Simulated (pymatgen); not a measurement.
# Site occupancy in a powder pattern: Al for In in InGaCdS₄

InGaCdS₄ (space group P3̄m1, No. 164), a = 3.914 Å and c = 25.362 Å (computed by DFT). Kinematic patterns for neutrons of 1.225 Å, with 40 % of the In atoms replaced at random by Al. Each pattern is scaled to its strongest line.

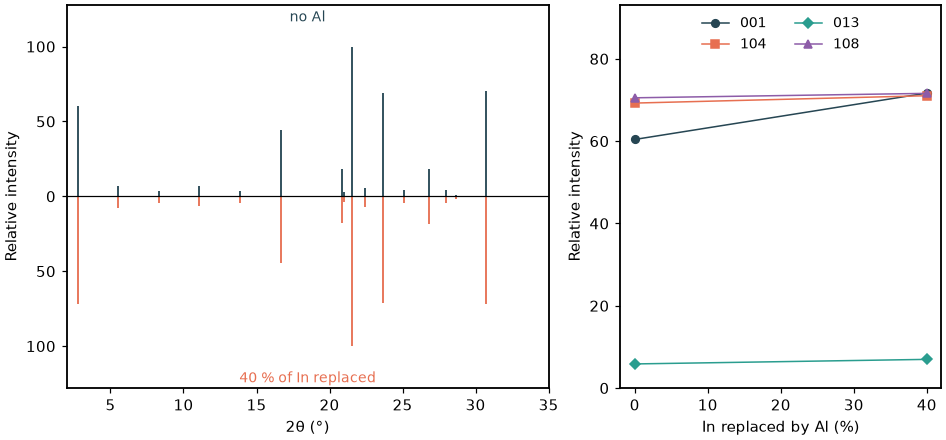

(001) at 2.77° changes most, from 60 % of the strongest line to 72 %. For neutrons In has a scattering length of 4.1 fm and Al one of 3.4 fm, so the site's average goes to 3.8 fm. The cell was kept fixed, so the lines stay where they are; in a real solid solution the lattice constants would change too and shift them. The run says nothing on whether this crystal structure is the stable one.

What the underlying runs cost (pymatgen, neutron powder pattern, CdInGaS4): 2 runs, 3.8 to 4.5 s each, on 1 thread of AMD EPYC 7R43 (Zen 3), shared host.
